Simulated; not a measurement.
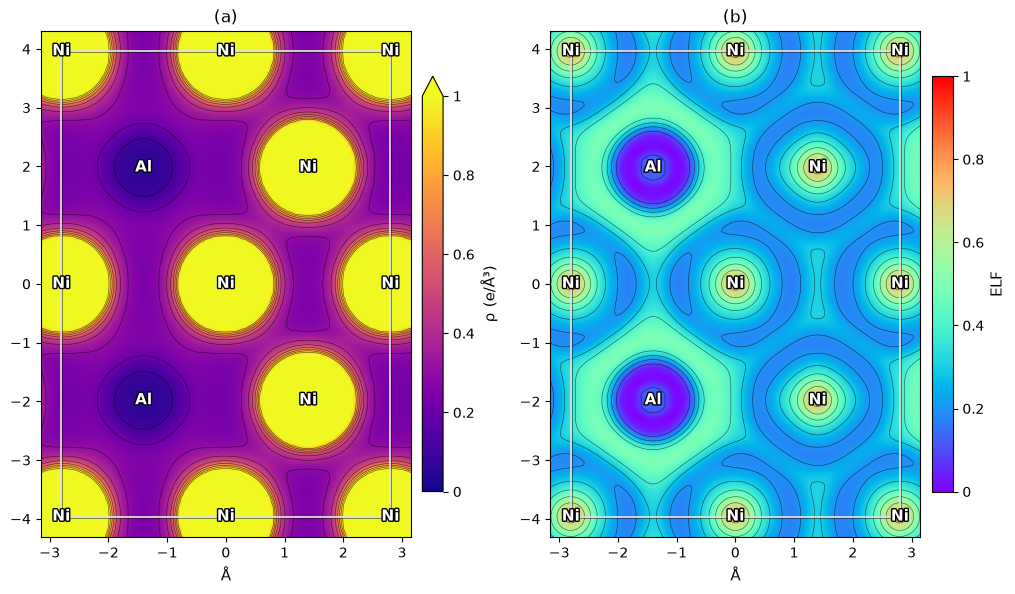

Figure 1: AlNi₃. (a) valence electron density; (b) ELF on the (011) plane of the conventional cell.

Space group Fm-3m; a structure from a database of computed crystals, not necessarily the ambient phase; the program warned that a starting moment wasn't kept; spin-polarised, but the moments vanished.

All numbers below come from an electronic-structure code, Kohn-Sham DFT of a periodic cell, PBEsol, built-in PAW.

In a PAW calculation such maps are meaningful between the atoms, not at the nuclei.

Input file:

```
crystal:
  lattice:
    - [0.0, 2.8018887551, 2.8018887551]
    - [2.8018887551, 0.0, 2.8018887551]
    - [2.8018887551, 2.8018887551, 0.0]
  atoms:
    - { symbol: Ni, position: [0.75, 0.75, 0.75], spin: 1.0 }
    - { symbol: Ni, position: [0.0, 0.0, 0.0], spin: 1.0 }
    - { symbol: Ni, position: [0.25, 0.25, 0.25], spin: 1.0 }
    - { symbol: Al, position: [0.5, 0.5, 0.5] }
hamiltonian:
  xc: pbesol
  pseudopotentials: { kind: paw }
magnetization:
  spin_polarized: true
kpoints:
  mp_grid: { grid: [8, 8, 8] }
scf:
  occupations: { method: fermi_dirac, width: 0.05 }
output:
  forces: true
  stress: true
  eigenvalues: true
  write_density: true
  write_potential: true
  elf: true
  volumetric_format: npy
```

Launched as:

```sh
dft run input.yaml --threads 2 --pin off --max-ram 5632MiB --backend cpu --events-out ev --progress --plain --runs-dir out
```

Below, planes, directions and counts refer to the conventional cell (a = 5.60 Å, b = 5.60 Å, c = 5.60 Å, α = 90.00°, β = 90.00°, γ = 90.00°).

Describe what can be read from this map.

Answer.
- Atoms in the plane: Ni and Al.
- Ni–Ni (2.43 Å): the density is about 0.36 e/Å³ at the midpoint; the ELF is about 0.25 at the midpoint: no localised pair shows between them.
- Al–Ni (2.43 Å): the density is about 0.32 e/Å³ at the midpoint; the ELF is about 0.40 at the midpoint.
- Between the atoms the lowest density in this plane is 0.23 e/Å³.
- The features right at Ni lie inside the PAW spheres, where the map follows smoothed inner orbitals and isn't to be read closely.

Does the calculation give a band gap?

Answer. It is metallic or semimetallic at this level of theory: no gap opens.

The PBEsol single point behind this (4 atoms in its input) took 6.2 s of wall time on 2 threads of Arm Neoverse V2, with a peak memory of 0.41 GiB. The host was shared with other jobs. The program was a development build.
